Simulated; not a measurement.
# Monte Carlo simulation of the spins in GdB₂

GdB₂ in the hexagonal space group P6/mmm, with a = 3.315 Å and c = 3.936 Å. Classical Heisenberg spins (600 of them), simulated by Monte Carlo with exchange couplings computed with PBEsol with a Hubbard term (U − J = 3.6 eV on Gd, a chosen value on which the result depends).

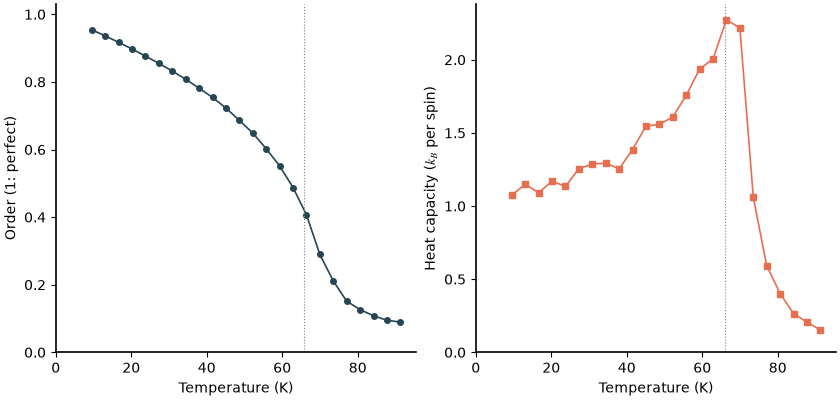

The heat capacity peaks near 66 K, where the ferromagnetic order breaks down. Mean-field theory with the same couplings puts the transition at 80 K, about 20 % higher, because it leaves out the fluctuations of neighbouring spins. Couplings and temperature belong to the order that was computed; the real material may order differently. Above the peak a little order remains because the simulated piece of crystal is finite, and the scatter of the points is statistical. Towards low temperature the heat capacity tends to one k_B per spin, not to zero: the spins are classical vectors.

Cost of the run (SCF, exchange couplings and bands, from a saved state, PBEsol+U, spin-polarised, GdB2, 3 atoms, k-mesh 12×12×8, cutoff 420 eV): 13 min of wall time on 2 threads of Arm Neoverse V1, shared host. The earlier runs whose files it reads are not counted.
